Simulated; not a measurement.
# NaLa (P-6m2): frozen displacement of one atom

Aim: a frozen displacement of one atom, for NaLa (P-6m2), run from a script.

Program: the Python package of the program. Level of theory: DFT r2SCAN, plane waves, PAW. These are calculated values, not measurements.

### 1 The system

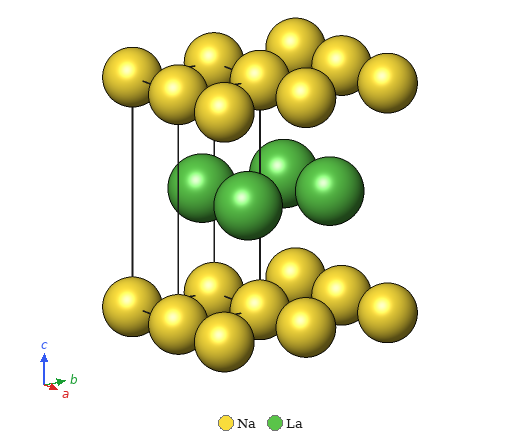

The structure that the script starts from, seen slightly off an axis (sodium yellow, lanthanum green). 2×2×1 cells are drawn. Atoms on cell faces are repeated.

No structure file is read: the coordinates are typed or built in the script.

### 2 Script

Input file push_nala.py:

```python
"""Frozen displacement of one atom in NaLa."""

import dft as az
import numpy as np
from pymatgen.core import Lattice, Structure
from pymatgen.io.ase import AseAtomsAdaptor

pmg_structure = Structure(
    Lattice([(3.60625077, 0.0, 0.0), (-1.80312538, 3.12310478, 0.0), (0.0, 0.0, 6.483782)]),
    ["Na", "La"],
    [
        (0.0, 0.0, 0.0),
        (1 / 3, 2 / 3, 0.5),
    ],
)
cell = az.Crystal.from_ase(AseAtomsAdaptor.get_atoms(pmg_structure))

inverse = np.linalg.inv(np.array(cell.lattice.vectors))
home = np.array(cell.sites[0].position)
values = np.linspace(-0.2, 0.2, 5)
energies, pulls = [], []
for shift in values:
    moved = cell.move(0, to=home + shift * inverse[2])
    model = (
        moved.calculation()
        .functional("r2scan")
        .basis(45 * az.Ry)
        .kpoints(mesh=(9, 9, 5))
        .occupations("cold", width=0.1)
        .forces()
    )
    data = model.run(threads=1).report
    energies.append(data["free_energy_ev"])
    pulls.append(data["forces_ev_ang"][0][2])

# the force is minus the slope of the free energy
print("shift (A)   dE (eV)   force along z (eV/A)")
for shift, e, f in zip(values, energies, pulls):
    print(f"{shift:8.3f} {e - energies[2]:10.5f} {f:12.4f}")
print(f"stiffness from energies {2 * np.polyfit(values, energies, 2)[0]:.3f}, from forces {-np.polyfit(values, pulls, 1)[0]:.3f} eV/A^2")
```

### 3 Launch

The run is started by

```console
$ python push_nala.py
```

The program printed:

```text
shift (A)   dE (eV)   force along z (eV/A)
  -0.200    0.02936       0.2960
  -0.100    0.00729       0.1462
   0.000    0.00000       0.0000
   0.100    0.00729      -0.1462
   0.200    0.02936      -0.2960
stiffness from energies 1.469, from forces 1.476 eV/A^2
```

It took 82 s on 1 thread of Arm Neoverse V1, shared host; peak memory 0.66 GiB.

### 4 What each run gave

From the records of these 5 runs:

| run | shift of atom 1 from run 1 (Å) | energy from run 3 (meV/atom) | SCF cycles | CPU time (s) |
| --- | --- | --- | --- | --- |
| 1 | 0.000 | 14.68 | 8 | 17 |
| 2 | 0.100 | 3.65 | 8 | 17 |
| 3 | 0.200 | 0.00 | 8 | 12 |
| 4 | 0.300 | 3.65 | 8 | 17 |
| 5 | 0.400 | 14.68 | 8 | 17 |

Energies are free energies F = E - TS of the smeared occupations. 

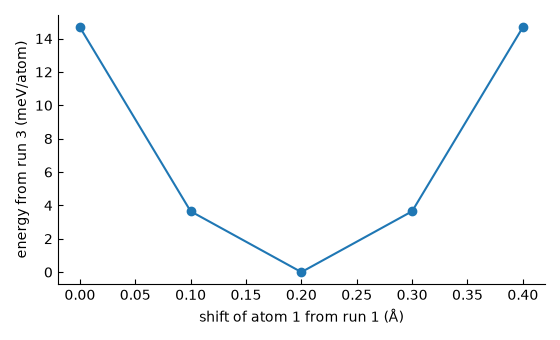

Energy against shift of atom 1 from run 1; lines join the points.

### 5 What came out

| quantity | value |
| --- | --- |
| runs compared | 5 |
| range of energy | 14.68 meV/atom |
| lowest point, shift of atom 1 from run 1 (Å) | 0.200 |

**Reading.** The curvature of the energy gives 1.469 eV/Å² and the slope of the force 1.476 eV/Å², a positive curvature. Reading the output:
- In a metal a curvature from energy changes of a few meV or less hangs on mesh and smearing, in size and even in sign.
- This cell is a computed structure, which may not be the phase found in nature.
- All periodic images of the atom move with it, so the curvature is one diagonal element of the zone-centre force constants and no normal mode; a positive value doesn't exclude soft modes in which several atoms move.
